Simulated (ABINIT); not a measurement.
# Lattice vibrations of Mo along high-symmetry lines

Mo (space group Im3̄m, No. 229), with a = 3.161 Å. The phonons were computed with PBE in ABINIT by linear response on a 6 × 6 × 6 mesh of wavevectors (a plane-wave cutoff of 980 eV and 12 × 12 × 12 k-points), at the computed lattice constants. The density of states beside it is slightly smoothed.

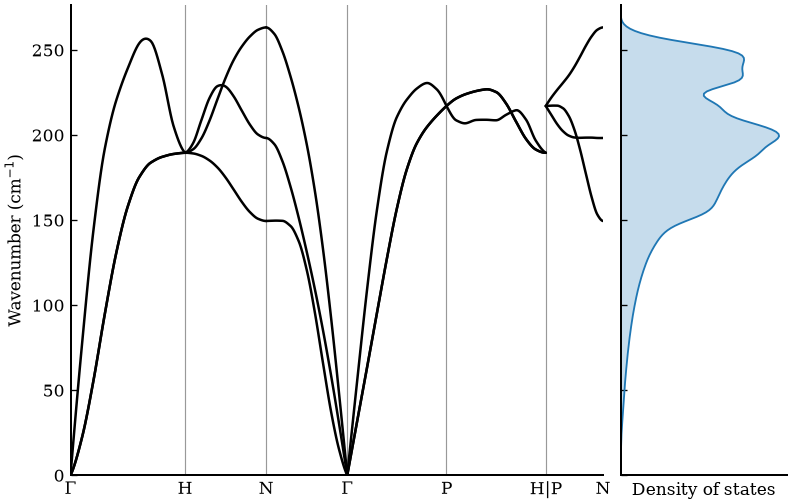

## Questions

1. How many atoms does the primitive cell hold, judging by the number of branches?
2. What is the highest frequency on the path, in cm⁻¹ and in meV?
3. Which of the acoustic branches coincide along a line from Γ?

## Answers

1. One: there are 3 branches, three for each atom.
2. 263 cm⁻¹, which is 32.6 meV.
3. Along Γ–H, for example, the two lowest branches coincide: they are the transverse acoustic pair, which reaches 190 cm⁻¹ at H.

Measured cost of this study's runs, whether or not they are used above (ABINIT, PBE, Mo, 1 atom, k-mesh 12×12×12, cutoff 36 Ha), on shared hosts:

| run | q-mesh | hardware | wall time |
| --- | --- | --- | --- |
| single point | – | 16 MPI ranks of Arm Neoverse V2 | 3.5 s |
| phonons by linear response | 6×6×6 | 16 MPI ranks of Arm Neoverse V2 | 18 min |
| phonon dispersion | 6×6×6 | 1 thread of Arm Neoverse V2 | 0.56 s |

Each time is that of one step. Some steps read the files of earlier runs, which need not all be listed here.
